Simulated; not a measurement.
# Which axis? Three views of TiH₂

TiH₂ (space group I4/mmm, No. 139); a = 3.173 Å and c = 4.148 Å. Cell and atoms were relaxed with PBEsol.

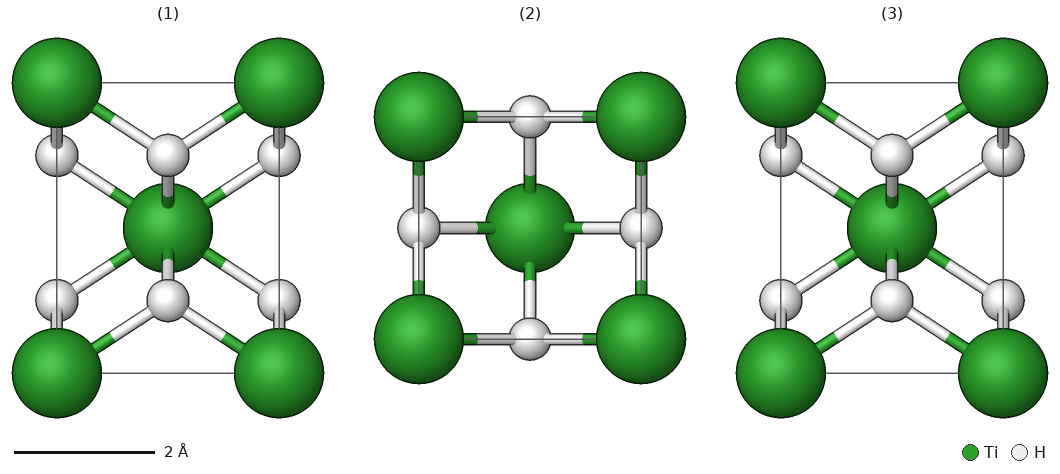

**Which panel looks down c?** Panel (2). Down c the outline of a tetragonal cell is a square, 3.17 Å on a side. The other two show rectangles of 3.17 by 4.15 Å.

Atoms that lie behind one another merge in such a view: the 17 balls drawn show at 11 places down a, 11 places down b and 9 places down c.

The run says nothing on whether this crystal structure is the stable one.

Cost of the run (cell relaxation, PBEsol, TiH2, 3 atoms, k-mesh 17×17×17, cutoff 420 eV): 6.1 s of wall time on 4 threads of Intel Xeon Platinum 8488C (Sapphire Rapids), shared host.
